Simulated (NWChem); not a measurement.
# CH4O (methanol) at M06-2X/6-31G(d) (spherical functions)

What is the vertical ionisation energy of CH4O (methanol) at M06-2X/6-31G* (spherical functions)? 

The results are computed with NWChem 7.3.0.

**The experiment to reproduce.**

From NIST CCCBDB, for the gas: vertical ionisation energy 10.96 eV.

The runs below are set against these values where they give the same quantity.

## Step 1: The system as given

CH4O: 6 atoms, total charge 0, spin state singlet. As SMILES, `CO`. The shape is that of a PBE0-D4/def2-TZVP optimisation.

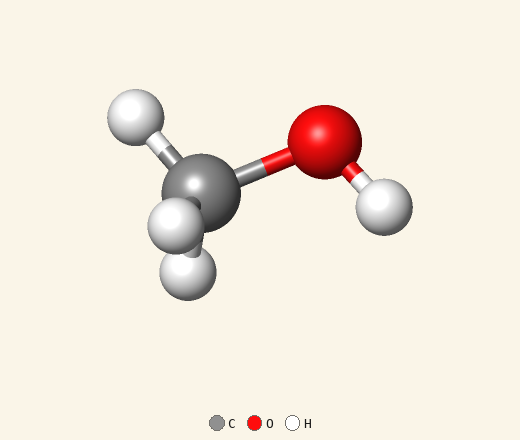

The structure, seen from a chosen angle (carbon grey, oxygen red, hydrogen white).

## Step 2: The energy at M06-2X/6-31G(d) (spherical functions)

Contents of mymol.nw:

```
START mymol
TITLE "CH4O energy"
memory total 2200 mb

GEOMETRY units au noautosym nocenter noautoz
C     -0.16705179    -0.39192920    -0.52099749
O     -0.31180481     0.59809832     1.94660688
H     -1.63404618    -1.83001078    -0.68200216
H      1.66069132    -1.29181678    -0.90555676
H     -0.51532831     1.04766416    -1.97174024
H      0.96772875     1.86799427     2.13368977
END

BASIS spherical bse
* library 6-31G*
END

DFT
xc m06-2x
grid fine
convergence energy 1e-08
maxiter 100
mulliken
print low
END

TASK dft energy
```

The run is started by

```
nwchem mymol.nw > mymol.out
```

Log:

```text
[...]
 d= 0,ls=0.0,diis     1   -115.6167872423 -1.56D+02  1.51D-02  3.18D-01     1.0
[...]
 d= 0,ls=0.0,diis     8   -115.6534494583 -8.87D-10  7.56D-07  1.57D-09     6.1
         Total DFT energy =     -115.653449458260
      One electron energy =     -237.235402734724
           Coulomb energy =       96.593039458812
    Exchange-Corr. energy =      -15.469088822635
 Nuclear repulsion energy =       40.458002640287
[...]
      Total Density - Mulliken Population Analysis
     ---------------------------------------------
    Atom       Charge   Shell Charges
 -----------   ------   -------------------------------------------------------
    1 C    6     6.22   2.00  0.66  2.05  0.58  0.87  0.06
    2 O    8     8.66   2.00  0.89  2.91  0.97  1.86  0.03
    3 H    1     0.83   0.53  0.30
    4 H    1     0.86   0.53  0.33
    5 H    1     0.86   0.53  0.33
    6 H    1     0.58   0.48  0.11
[...]
```

Run time: 6.9 s. Hardware: 1 thread of Intel Xeon Platinum 8175M at 2.50GHz (Skylake/Cascade Lake), shared host; peak memory 0.11 GiB.

## Step 3: The doublet cation, same level

Contents of sp.nw:

```
start sp
title "CH4O energy"
memory 2200 mb
charge 1

geometry noautosym nocenter noautoz
   C    -0.088400   -0.207400   -0.275700
   O    -0.165000    0.316500    1.030100
   H    -0.864700   -0.968400   -0.360900
   H     0.878800   -0.683600   -0.479200
   H    -0.272700    0.554400   -1.043400
   H     0.512100    0.988500    1.129100
end

basis spherical bse
   * library 6-31G*
end

dft
   xc m06-2x
   mult 2
   grid fine
   convergence energy 1e-08
   iterations 100
   mulliken
   noprint "final vectors analysis"
end

task dft
```

The run is started by

```
nwchem sp.nw > sp.out
```

Log:

```text
[...]
          Wavefunction type:  spin polarized.
          No. of atoms     :     6
          No. of electrons :    17
[...]
          Charge           :     1
          Spin multiplicity:     2
[...]
          AO basis - number of functions:    36
[...]
              XC Information
              --------------
                       M06-2X Method XC Functional
                     Hartree-Fock (Exact) Exchange  0.540
                        M06-2X Exchange Functional  1.000
                      M06-2X Correlation Potential  1.000
[...]
 d= 0,ls=0.0,diis     1   -115.0448738229 -1.56D+02  1.74D-02  4.21D-01     1.4
[...]
 d= 0,ls=0.0,diis    12   -115.2542025867 -7.67D-09  6.02D-07  5.08D-10    13.3
[...]
         Total DFT energy =     -115.254202586674
      One electron energy =     -230.734000775097
           Coulomb energy =       90.091116697920
    Exchange-Corr. energy =      -15.069324046530
 Nuclear repulsion energy =       40.458005537033
[...]
      Total Density - Mulliken Population Analysis
     ---------------------------------------------
    Atom       Charge   Shell Charges
 -----------   ------   -------------------------------------------------------
    1 C    6     6.37   2.00  0.69  2.08  0.66  0.90  0.05
    2 O    8     8.20   2.00  0.97  2.79  0.94  1.47  0.03
    3 H    1     0.68   0.51  0.17
    4 H    1     0.65   0.48  0.17
    5 H    1     0.65   0.48  0.17
    6 H    1     0.46   0.44  0.02
[...]
      <S2> =      0.7544 (Exact =     0.7500)
[...]
```

Run time: 14 s. Hardware: 1 thread of Intel Xeon Platinum 8175M at 2.50GHz (Skylake/Cascade Lake), shared host; peak memory 0.11 GiB.

## Step 4: Results

At M06-2X/6-31G* (spherical functions):

| quantity | value |
| --- | --- |
| singlet CH4O: total energy | -115.65345 Eh |
| doublet cation: total energy | -115.25420 Eh |
| doublet cation: ⟨S²⟩ | 0.754 |
| vertical ionisation energy (to the doublet cation) | 10.864 eV |

In words: Removing an electron at fixed nuclei costs 10.86 eV (251 kcal/mol). The measured vertical value is 10.96 eV (NIST CCCBDB): this level is 0.10 eV (0.9 %) too low. Mulliken charges (singlet CH4O) run from -0.66 on O2 to +0.42 on H6; they depend strongly on the basis.
